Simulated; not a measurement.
**From J_ij to an ordering temperature, by hand: KFeS2**

Given the computed couplings of KFeS2, work out by hand what they imply, and check the program's own numbers.

Program: an electronic-structure code. Level of theory: r²SCAN with U = 2.25 eV on Fe d; plane-wave spin-polarised DFT, collinear, default PAW files, exchange couplings from one run's states. Results are calculated unless marked as measured.

In doubt: couplings from runs with rigid moments are approximate, which bears on exchange couplings and what follows from them.

### 1. Starting point

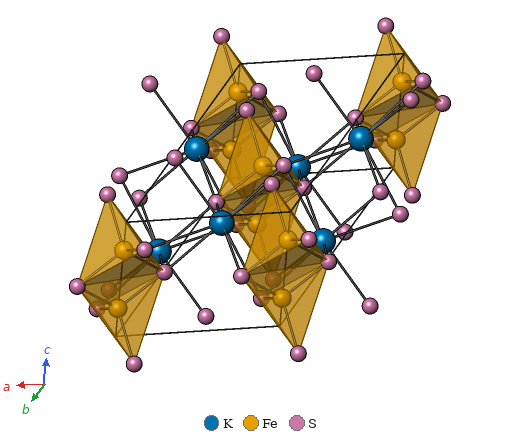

Start, viewed from a free direction; potassium blue, iron orange, sulfur pink. This picture shows the conventional cell, with its axes. Some periodic images of atoms are drawn too.

### 2. The couplings

The input, input.yaml:

```yaml
crystal:
  lattice:
    - [3.542, -5.6515, 0.0]
    - [3.542, 5.6515, 0.0]
    - [-2.1249226603, 0.0, 4.9578160199]
  atoms:
    - { symbol: K, position: [0.6428, 0.3572, 0.25] }
    - { symbol: K, position: [0.3572, 0.6428, 0.75] }
    - { symbol: Fe, position: [0.00332, 0.99668, 0.25], spin: 3.5 }
    - { symbol: Fe, position: [0.99668, 0.00332, 0.75], spin: -3.5 }
    - { symbol: S, position: [0.0862, 0.3058, 0.1068] }
    - { symbol: S, position: [0.6942, 0.9138, 0.3932] }
    - { symbol: S, position: [0.9138, 0.6942, 0.8932] }
    - { symbol: S, position: [0.3058, 0.0862, 0.6068] }
magnetization:
  spin_polarized: true
kpoints:
  mp_grid: { grid: [6, 6, 6] }
  band_path:
    path:
      - [0.0, 0.0, 0.0]
      - [-0.5, 0.5, 0.0]
      - [-0.5, 0.5, 0.5]
      - [0.0, 0.0, 0.5]
      - [0.0, 0.0, 0.0]
      - [-0.5, 0.0, 0.5]
      - [0.0, 0.0, 0.0]
    npoints: 11
hamiltonian:
  xc: r2scan
  hubbard:
    sites:
      - { species: Fe, l: d, u_eff: 2.25, starting_ns: occupation_matrices }
    projectors: ortho-atomic
scf:
  occupations: { method: fermi_dirac, width: 0.1 }
  lower_state_search: "off"
output:
  write_bands: true
  eigenstates:
    nscf_kmesh: { grid: [6, 6, 8] }
    top_band: c55
    exchange_couplings: { magnetic: [{ species: Fe }], moments: rigid }
checkpoint:
  read: ground.run
```

Started as:

```console
dft run input.yaml --threads 4 --pin off --max-ram 8192MiB --backend cpu --events-out ev --progress --plain --runs-dir out
```

Numbers of over 12 decimals in the logs are rounded to 6 here.

Output:

```text
[...]
k-point 0 ↑: bands = [... 33 lower, 3.3219, 3.8040, 3.8968, 4.2237, 6.6589, 6.6808, 6.7789, 6.9264, ... 8 higher]
  k-point 1 ↑: bands = [... 33 lower, 3.2625, 3.8709, 4.0903, 4.2294, 6.5720, 6.6882, 6.8042, 6.8937, ... 8 higher]
  k-point 2 ↑: bands = [... 33 lower, 3.1938, 3.8506, 4.1887, 4.5862, 6.5746, 6.6779, 6.7394, 6.9653, ... 8 higher]
  k-point 67 ↓: bands = [... 33 lower, 3.2186, 3.8473, 4.2496, 4.5174, 6.5057, 6.6467, 6.8113, 6.9401, ... 8 higher]
Occupation matrices written to <dir>
[key lines of the parts left out:]
SCF converged after 23 iterations
Magnetization: 0.0000 μB (37.0000 up, 37.0000 down)
Free energy (F): -15685.859246 eV
Fermi energy:    5.461313 eV
```

Run time: 6 min. Hardware: 4 threads of Arm Neoverse V2, shared host; peak memory 3.2 GiB; 24 min of CPU time.

This run about the antiferromagnetic state, at rigid moments, gave the couplings below. The convention is E = −Σ J_ij e_i·e_j over ordered pairs of unit vectors, so every pair counts twice and J > 0 favours parallel moments. The Fe atoms that carry the moments see the same couplings, so one of them stands for all; s is +1 for neighbours whose moment is parallel in this state and −1 for opposed ones.

| distance (Å) | neighbours z | s | J (meV) |
| --- | --- | --- | --- |
| 2.70 | 2 | -1 | -126 |
| 5.39 | 2 | +1 | 0.484 |

Shells beyond 5.39 Å are left out: from this cut on the running sum stays, over the next shells, within 2.5 % of the sum out to 11.9 Å, so closeness to the program's value is partly built in; the exercise shows the formula.

### 3. The molecular field

Replace the neighbours of one spin by their thermal mean, ⟨e_j⟩ = s_j m ẑ. Since each pair enters the energy twice, the spin feels E = −h e_z with h = 2 J₀ m and J₀ = Σ z s J. A classical unit vector in this field has m = L(h/k_BT), and the Langevin function starts as L(x) ≈ x/3. A solution with m ≠ 0 first appears where 2 J₀/(3 k_BT) = 1.

| distance (Å) | z × s × J | term (meV) | running J₀ (meV) | 2 J₀/3k_B (K) |
| --- | --- | --- | --- | --- |
| 2.70 | 2 × (-1) × (-126) | 252 | 252 | 1950 |
| 5.39 | 2 × (+1) × (0.484) | 0.968 | 253 | 1957 |

With k_B = 0.08617 meV/K: T = 2 × 253.0 / (3 × 0.08617) = 1957 K. The program, summing all shells, gives 1995 K.

### 4. Energies of other orders

The energy of a collinear order is −Σ z s J a spin, with the signs s of that order. Summed by program over every pair out to 11.9 Å, against the free energies of self-consistent runs at a smearing of 0.1 eV (meV a magnetic atom, above «antiferro +−»; q in fractions of the reciprocal vectors of the smallest cell):

| typed order | from the couplings | self-consistent | largest moment (μB) |
| --- | --- | --- | --- |
| antiferro q=(0,0,1/2) +−+− | 261 | 295 | 3.56 |

### 5. Outcome

- J₀ from the table: 253 meV
- mean-field temperature by hand: 1957 K
- mean-field temperature of the program: 1995 K

**Reading.** The table gives J₀ = 253 meV and a mean-field temperature of 1957 K, 1.9 % from the program's value. Summed by distance, the neighbours at 2.70 Å support the order most, with 252 meV. The couplings miss the energies of the other orders by up to 12 %; leaving out the last 1 Å of pairs moves the sums by up to 0.0129 meV. Fluctuations lower the estimate: 252 K by Tyablikov, against 1995 K in mean field.

Caveats: Couplings at another state differ pair by pair by 28 % of their summed size (both at rigid moments), so a Heisenberg model is only rough here. In sibling runs with other settings (Hund's J; 1 of 1 at rigid moments) this order has 2002 K in mean field. This exercise is set only for crystals whose listed pairs give the program's mean-field value within 4 %, so that agreement is no test of the method. Temperatures are for classical spins of fixed length. Couplings at rigid moments can miss size and sign. The cell is a database entry; whether it is the phase that this substance takes at low temperature was not checked, so the results belong to this structure alone. Left out of this account: 2 Monte Carlo runs that failed a check (kept pairs that miss the full mean field or do not join the spins in all directions, a cold end out of equilibrium, or a doubtful anisotropy). The program's own search for lower states was off in the run that this rests on.

[Logs and program files are shortened in this print: banners, set-up blocks, solver, clock and traceback lines can be left out without a mark of their own.]

[Logs are printed without paths, hosts, clocks, repeated set-up lines and the standing remarks that a program may print on its own settings, such as how far it seeks lower states.]

[Hosts, paths, dates, database ids (printed as entryN), source tags and the programs' standing remarks are cut or masked in the printed files.]

[Where a cell is said to come from a database of computed structures, the database is the Materials Project.]
